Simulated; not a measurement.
# CuRh2O4: which magnetic order is lowest

A self-consistent run ends on one state, which hangs on the start. Several orders of CuRh2O4 are therefore started and their energies compared.

Program: an electronic-structure code. Level of theory: PBE with U = 6 eV on Cu d and U = 2 eV on Rh d; plane-wave spin-polarised DFT, collinear, default PAW files, self-consistent single point. Results are calculated unless marked as measured.

**What experiment says.**

“Spin order and dynamics in the diamond-lattice Heisenberg antiferromagnets CuRh2O4 and CoRh2O4” (2017, arxiv:1706.05881) reports for CuRh2O4, tetragonally distorted spinel, by neutron scattering, magnetic Rietveld (loose polycrystalline powder, 4 K): moment (ordered moment per Cu in the helix) 0.56 ± 0.06 μB [moment strongly reduced by quantum fluctuations from the expected 1.05 muB; weak magnetic …].

## Step 1: Starting point

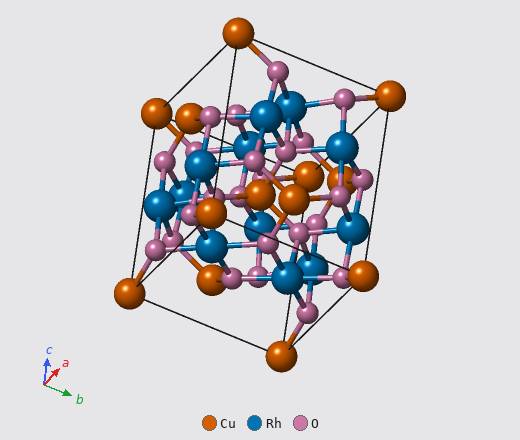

The cell as given, from a free direction (copper orange, rhodium blue, oxygen pink). This picture shows the conventional cell, with its axes. Some periodic images of atoms are drawn too.

## Step 2: Order 1, typed as ferro ++++++

The first start has every moment pointing the same way.

Input file input.yaml:

```yaml
crystal:
  lattice:
    - [-3.0878, 3.0878, 3.9503]
    - [3.0878, -3.0878, 3.9503]
    - [3.0878, 3.0878, -3.9503]
  atoms:
    - { symbol: Cu, position: [0.0, 0.0, 0.0], spin: 1.0 }
    - { symbol: Cu, position: [0.75, 0.25, 0.5], spin: 1.0 }
    - { symbol: Rh, position: [0.875, 0.625, 0.25], spin: 1.0 }
    - { symbol: Rh, position: [0.375, 0.625, 0.25], spin: 1.0 }
    - { symbol: Rh, position: [0.375, 0.625, 0.75], spin: 1.0 }
    - { symbol: Rh, position: [0.375, 0.125, 0.75], spin: 1.0 }
    - { symbol: O, position: [0.5856, 0.3663, 0.2193] }
    - { symbol: O, position: [0.1163, 0.397, 0.2807] }
    - { symbol: O, position: [0.147, 0.3663, 0.7807] }
    - { symbol: O, position: [0.1163, 0.8356, 0.7193] }
    - { symbol: O, position: [0.1644, 0.8837, 0.2807] }
    - { symbol: O, position: [0.6337, 0.4144, 0.7807] }
    - { symbol: O, position: [0.603, 0.8837, 0.7193] }
    - { symbol: O, position: [0.6337, 0.853, 0.2193] }
magnetization:
  spin_polarized: true
kpoints:
  mp_grid: { grid: [6, 6, 6] }
hamiltonian:
  xc: pbe
  hubbard:
    sites:
      - { species: Cu, l: d, u_eff: 6.0 }
      - { species: Rh, l: d, u_eff: 2.0 }
scf:
  occupations: { method: fermi_dirac, width: 0.1 }
checkpoint:
  write: ground.run
  compress: false
  write_wavefunctions: false
  write_every: 100000
```

On the command line:

```bash
$ dft run input.yaml --threads 4 --pin off --max-ram 15360MiB --backend cpu --events-out ev --progress --plain --runs-dir out
```

Numbers of over 12 decimals in the logs are rounded to 6 here.

The program printed:

```text
Cu: projections on atomic orbitals take those of the free atom [Ne] 3s2 3p6 3d10 4s1, of charge +0.00 (hamiltonian.pseudopotentials.projection_atoms); the dataset's partial waves leave at most 2.0e-6 of an orbital's norm unspanned inside its sphere
Rh: projections on atomic orbitals take those of the free atom [Ar 3d10] 4s2 4p6 4d8 5s1, of charge +0.00 (hamiltonian.pseudopotentials.projection_atoms); the dataset's partial waves leave at most 8.9e-6 of an orbital's norm unspanned inside its sphere
O: projections on atomic orbitals take those of the free atom [He] 2s2 2p4, of charge +0.00 (hamiltonian.pseudopotentials.projection_atoms); the dataset's partial waves leave at most 1.9e-8 of an orbital's norm unspanned inside its sphere
Engine: dft, aarch64-unknown-linux-gnu
Pseudopotentials: kind: paw
Pseudopotential: Cu, paw, valence charge 19, recommended cutoff 420 eV (normal), Cu.paw
Pseudopotential: Rh, paw, valence charge 17, recommended cutoff 420 eV (normal), Rh.paw
Pseudopotential: O, paw, valence charge 6, recommended cutoff 420 eV (normal), O.paw
Functional definition: PBE
  parameter kappa = 0.804
  parameter beta = 0.066725
  exchange = pbe_x(kappa = kappa, mu = beta*pi^2/3)
  correlation = pbe_c(beta = beta)
Crystal: 14 atoms, lattice volume = 150.657 Å³
Basis set: ecut = 420 eV, 2941 PW (Γ)
Bands: 96, of which v1, the nominal top of the filled ones, is band 77 counted from 1 (76 counted from 0)
Symmetry: 16 space group operations
Space group: I41/amd (ITA 141), of the structure as read, at distance tolerance 5.3e-5 Å
Magnetic group: BNS 141.551 (UNI 1211), of the structure as read, at distance tolerance 5.3e-5 Å
k-points: 30 of 216
Non-local potential: Cu, projectors of the file, l = 0: 3, l = 1: 2, l = 2: 3, l = 3: 1
Non-local potential: Rh, projectors of the file, l = 0: 3, l = 1: 2, l = 2: 2, l = 3: 1
Non-local potential: O, projectors of the file, l = 0: 2, l = 1: 2, l = 2: 1
PAW form: soft (Blöchl's): semilocal exchange-correlation on the pseudo side does not see the compensation charge
PAW one-centre angular grid: Cu, 590 points (default); XC on 64 Gauss nodes
PAW one-centre angular grid: Rh, 590 points (default); XC on 64 Gauss nodes
PAW one-centre angular grid: O, 110 points (default); XC on 64 Gauss nodes
Initial density: superposition of atomic densities (chi_scale 0.1, normalization cell, long waves kept (reshape's long-wave potential 0.06 eV rms))
Starting moments: Σ|m| = 6 μB on 6 of 14 sites
Initial wavefunctions: pseudopotential atomic-orbital guess
Functional: x = pbe(κ = 0.804, μ = 0.219515), c = pbe(β = 0.066725)
SCF iter   1: F=—  HF=-43384.512314 eV  |F-HF|=—  |Δ(HF+E_count)|=         —  Δρ=1.18e-1 (↑7.36e-2 ↓1.18e-1)  dr2=2.23e1  dr2_m=5.01e0  M=1.995 μB ∫|m|=2.417 μB  β_m=0.30  ethr=3.10e-3  ⟨swp⟩=5.3  Hψ=19108  notcnv=0  defer=33
preconditioner: auto → Kerker (q_TF=auto, 2.738 Å⁻¹)  [metal: Δε(μ)=0.003 eV  Ē_g=12.195 eV  σ=0.100 eV  W_gap=0.01  n_scr=58 (ndim 8)  ℏωp=31.1 eV  f_vac=0.006  D(μ)=6.94/eV (n_scr^D=62)]
spin=Collinear: Kerker preconditioning applied to the charge; magnetization (m = ρ↑ − ρ↓) channel mixes plain (no charge-response kernel on spin).
SCF iter   2: F=—  HF=-43382.934300 eV  |F-HF|=—  |Δ(HF+E_count)|=    1.58e0  Δρ=6.81e-2 (↑5.52e-2 ↓6.81e-2)  dr2=7.05e0  dr2_m=2.41e0  M=1.983 μB ∫|m|=2.174 μB  β_m=0.30  ethr=3.10e-3  ⟨swp⟩=2.1  Hψ=12108  notcnv=0  defer=228
SCF iter   3: F=—  HF=-43382.649782 eV  |F-HF|=—  |Δ(HF+E_count)|=   2.85e-1  Δρ=3.77e-2 (↑3.77e-2 ↓3.19e-2)  dr2=8.68e-1  dr2_m=1.00e0  M=1.920 μB ∫|m|=1.999 μB  β_m=0.30  ethr=3.10e-3  ⟨swp⟩=2.0  Hψ=7674  notcnv=0  defer=298
SCF iter   4: F=—  HF=-43383.191308 eV  |F-HF|=—  |Δ(HF+E_count)|=   5.42e-1  Δρ=3.02e-2 (↑1.91e-2 ↓3.02e-2)  dr2=1.37e0  dr2_m=6.17e-1  M=1.903 μB ∫|m|=1.959 μB  β_m=0.30  ethr=5.64e-4  ⟨swp⟩=2.0  Hψ=12062  notcnv=0  defer=299
SCF iter   5: F=—  HF=-43383.280574 eV  |F-HF|=—  |Δ(HF+E_count)|=   8.93e-2  Δρ=1.92e-2 (↑1.92e-2 ↓1.87e-2)  dr2=6.05e-1  dr2_m=2.71e-1  M=1.750 μB ∫|m|=1.793 μB  β_m=0.30  ethr=5.64e-4  ⟨swp⟩=2.2  Hψ=7948  notcnv=0  defer=300
SCF iter   6: F=—  HF=-43383.453869 eV  |F-HF|=—  |Δ(HF+E_count)|=   1.73e-1  Δρ=1.29e-2 (↑1.29e-2 ↓1.17e-2)  dr2=1.27e-1  dr2_m=1.53e-1  M=1.749 μB ∫|m|=1.785 μB  β_m=0.30  ethr=3.93e-4  ⟨swp⟩=2.0  Hψ=7140  notcnv=0  defer=305
SCF iter   7: F=—  HF=-43383.577629 eV  |F-HF|=—  |Δ(HF+E_count)|=   1.24e-1  Δρ=1.55e-2 (↑9.47e-3 ↓1.55e-2)  dr2=4.35e-1  dr2_m=1.24e-1  M=1.727 μB ∫|m|=1.762 μB  β_m=0.30  ethr=8.23e-5  ⟨swp⟩=2.0  Hψ=10179  notcnv=0  defer=305
Mixer restart at iter 7: flushing history
spin-set hold released at iteration 7 (site moments contracting): the magnetisation degrees of freedom join the quasi-Newton model from the next iteration; the mixer history was flushed
SCF iter   8: F=—  HF=-43383.630332 eV  |F-HF|=—  |Δ(HF+E_count)|=   5.27e-2  Δρ=7.37e-3 (↑6.76e-3 ↓7.37e-3)  dr2=2.79e-2  dr2_m=6.36e-2  M=1.737 μB ∫|m|=1.770 μB  β_m=0.42  ethr=8.23e-5  ⟨swp⟩=2.0  Hψ=10707  notcnv=0  defer=305
SCF iter   9: F=—  HF=-43383.734651 eV  |F-HF|=—  |Δ(HF+E_count)|=   1.04e-1  Δρ=1.59e-2 (↑4.21e-3 ↓1.59e-2)  dr2=4.01e-1  dr2_m=9.57e-2  M=1.770 μB ∫|m|=1.807 μB  β_m=0.12  ethr=1.81e-5  ⟨swp⟩=2.0  Hψ=11447  notcnv=0  defer=326  recentre
[...]
SCF iter  18: F=—  HF=-43383.823468 eV  |F-HF|=—  |Δ(HF+E_count)|=   1.81e-5  Δρ=4.84e-5 (↑3.08e-5 ↓4.84e-5)  dr2=4.85e-6  dr2_m=1.21e-6  M=1.811 μB ∫|m|=1.877 μB  β_m=0.97  ethr=6.42e-8  ⟨swp⟩=2.0  Hψ=8064  notcnv=0  defer=421
SCF iter  19: F=—  HF=-43383.823472 eV  |F-HF|=—  |Δ(HF+E_count)|=   4.08e-6  Δρ=9.47e-6 (↑8.37e-6 ↓9.47e-6)  dr2=3.57e-7  dr2_m=4.12e-8  M=1.811 μB ∫|m|=1.878 μB  β_m=0.99  ethr=3.15e-9  ⟨swp⟩=2.0  Hψ=9262  notcnv=0  defer=421
SCF iter  20: F=—  HF=-43383.823472 eV  |F-HF|=—  |Δ(HF+E_count)|=   4.55e-7  Δρ=8.49e-6 (↑3.48e-6 ↓8.49e-6)  dr2=2.27e-7  dr2_m=1.44e-8  M=1.811 μB ∫|m|=1.878 μB  β_m=0.99  ethr=2.32e-10  ⟨swp⟩=2.0  Hψ=8980  notcnv=0  defer=421
SCF iter  21: F=-43383.823472 eV  HF=-43383.823472 eV  |F-HF|=1.30e-8  |Δ(HF+E_count)|=   1.49e-8  Δρ=2.51e-6 (↑2.51e-6 ↓1.99e-6)  dr2=2.80e-8  dr2_m=4.24e-10  M=1.811 μB ∫|m|=1.878 μB  ethr=6.49e-11  ⟨swp⟩=1.0  Hψ=14157  notcnv=0
SCF 1 converged in 21 iterations: F = -43383.823472 eV  dr2 = 2.80e-8
  greatest PAW one-centre occupation: 1.000 electrons in one spin orbital (limit 2), on the Cu atom at site 1 (counted from 0), in its partial waves of l = 0
Symmetry: 8 space group operations
k-points: 30 of 216 (time reversal used)
Initial density: read from a saved state, or passed on in memory by an earlier SCF of this step, an earlier step, the calling program or the single point that the run made first
Starting moments: Σ|m| = 6 μB on 6 of 14 sites; this step starts from the density that it was given
Initial wavefunctions: those read from a saved state, or passed on in memory by an earlier step or the calling program
iter 1 solved again at ethr=1.83e-11 eV; its pass at ethr=6.49e-7 eV (dr2=2.81e-8 eV) is discarded
SCF iter   1: F=—  HF=-43383.823472 eV  |F-HF|=—  |Δ(HF+E_count)|=         —  Δρ=2.52e-6 (↑2.52e-6 ↓2.00e-6)  dr2=2.81e-8  dr2_m=4.23e-10  M=1.811 μB ∫|m|=1.878 μB  ethr=1.83e-11  ⟨swp⟩=1.0  Hψ=23444  notcnv=0
preconditioner: auto → Kerker (q_TF=auto, 2.738 Å⁻¹)  [metal: Δε(μ)=0.050 eV  Ē_g=11.939 eV  σ=0.100 eV  W_gap=0.12  n_scr=58 (ndim 8)  ℏωp=31.1 eV  f_vac=0.052  D(μ)=3.18/eV (n_scr^D=14)]
spin=Collinear: Kerker preconditioning applied to the charge; magnetization (m = ρ↑ − ρ↓) channel mixes plain (no charge-response kernel on spin).
SCF iter   2: F=—  HF=-43383.823478 eV  |F-HF|=—  |Δ(HF+E_count)|=   5.82e-6  Δρ=1.62e-4 (↑4.63e-5 ↓1.62e-4)  dr2=5.98e-5  dr2_m=5.57e-6  M=1.810 μB ∫|m|=1.877 μB  ethr=6.49e-7  ⟨swp⟩=1.0  Hψ=15412  notcnv=0
SCF iter   3: F=—  HF=-43383.823472 eV  |F-HF|=—  |Δ(HF+E_count)|=   5.60e-6  Δρ=4.84e-5 (↑4.21e-6 ↓4.84e-5)  dr2=3.90e-6  dr2_m=7.01e-7  M=1.811 μB ∫|m|=1.878 μB  ethr=5.72e-8  ⟨swp⟩=1.0  Hψ=11760  notcnv=0
SCF iter   4: F=—  HF=-43383.823472 eV  |F-HF|=—  |Δ(HF+E_count)|=   2.07e-7  Δρ=4.81e-6 (↑1.24e-6 ↓4.81e-6)  dr2=4.63e-8  dr2_m=5.73e-9  M=1.811 μB ∫|m|=1.878 μB  ethr=6.49e-11  ⟨swp⟩=1.0  Hψ=11760  notcnv=0
SCF iter   5: F=-43383.823472 eV  HF=-43383.823472 eV  |F-HF|=1.46e-11  |Δ(HF+E_count)|=   4.64e-9  Δρ=2.56e-7 (↑1.13e-7 ↓2.56e-7)  dr2=7.04e-11  dr2_m=3.22e-11  M=1.811 μB ∫|m|=1.878 μB  ethr=4.64e-11  ⟨swp⟩=1.0  Hψ=11760  notcnv=0
an SCF along what the orbitals of the run's state read of its open shells (or to have them read: on a GPU, or by another smearing), with 8 of the crystal's symmetry operations given up, reached no lower state that the run goes on to. This is no proof of a minimum
SCF converged after 21 iterations
Magnetization: 1.8111 μB (77.9055 up, 76.0945 down)
Absolute magnetization: 1.8554 μB (∫|ρ↑−ρ↓|, with the PAW one-centre terms)
Spin contamination: 0.0543 ħ² per cell (⟨S²⟩ above its minimum at these occupations)
Per-site moments (μB) at R_I (Å): [(0.435747, 0.809305), (0.435747, 0.809305), (0.077911, 0.846722), (0.077911, 0.846722), (0.077911, 0.846722), (0.077911, 0.846722), (0.062909, 0.809305), (0.062909, 0.809305), (0.062909, 0.809305), (0.062909, 0.809305), (0.062909, 0.809305), (0.062909, 0.809305), (0.062909, 0.809305), (0.062909, 0.809305)]
Free energy (F): -43383.823472 eV
Harris-Foulkes:  -43383.823472 eV  (|F-HF|=1.30e-8)
Internal energy: -43383.699005 eV  (E = F + TS)
E sigma→0 (E₀):  -43383.761239 eV
Entropy (-TS):   -0.124467 eV (-8.890 meV/atom)
Fermi energy:    12.743748 eV
--- Per-component energies (eV) ---
  E_band       = -1681.161372
  E_kinetic    = 4279.413865
  E_local      = -20035.864765  (includes V_loc(G=0)·N_el)
  E_nonlocal   = 2604.295758
  E_hartree    = 7957.882033
  E_xc         = -1645.134236
  E_vxc        = -2083.063100  (∫ρ·V_xc dr)
  E_hubbard    = 6.423927  (on-site DFT+U / exact-exchange correction)
  E_vhub       = -74.297495  (the Hubbard potential's part of the band-sum identity)
  E_paw        = -18946.405063  (= ΣΔE_a)
  E_vpaw       = -2287.416166  (= ΣTr[D̂ρ^β])
  E_aug_tail   = 0.024607  (compensation charges beyond the density's cutoff)
  E_ewald      = -17604.335132
  E_smearing   = -0.124467  (= −TS)
  E_closure    = -0.000000  (closes the sum)
  Σ components = -43383.823472   (vs F -43383.823472, Δ=0.00e0)
Occupation matrices written to <dir>
```

Elapsed: 2.5 min, on 4 threads of Arm Neoverse V1, shared host; peak memory 2.9 GiB.

In the SCF lines HF is the Harris–Foulkes energy and dr2 the Hartree energy of the density residual, in eV; the loop may stop once dr2 is under the threshold and the program's other checks hold. Hψ counts applications of the Hamiltonian.

Site moment by atom:

```csv
atom,site moment (μB)
Cu1,0.436
Cu2,0.436
Rh3,0.078
Rh4,0.078
Rh5,0.078
Rh6,0.078
O7,0.063
O8,0.063
O9,0.063
O10,0.063
O11,0.063
O12,0.063
O13,0.063
O14,0.063
```

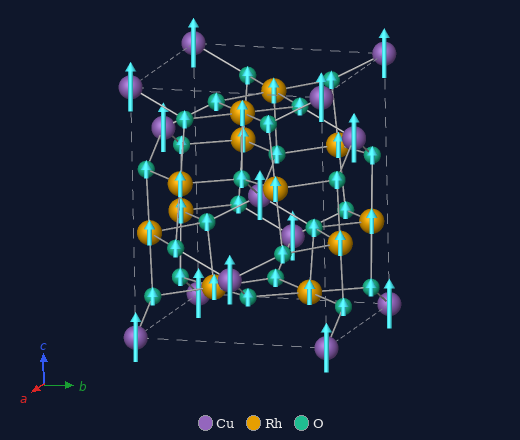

Site moment as arrows, the longest 0.436 μB. Up and down stand for the sign. Arrows give size and sign along the axis of quantisation, drawn up and down the page. Each arrow also spans its atom, so small moments look longer than they are. Some periodic images of atoms are drawn too.

The run ends ferromagnetic, with moments up to 0.436 μB; some typed moments fell under 0.15 μB.

(Continued in part 2 of 3.)

[Logs and program files are shortened in this print: banners, set-up blocks, solver, clock and traceback lines can be left out without a mark of their own.]

[Logs are printed without paths, hosts, clocks, repeated set-up lines and the standing remarks that a program may print on its own settings, such as how far it seeks lower states.]

[Hosts, paths, dates, database ids (printed as entryN), source tags and the programs' standing remarks are cut or masked in the printed files.]

[Where a cell is said to come from a database of computed structures, the database is the Materials Project.]
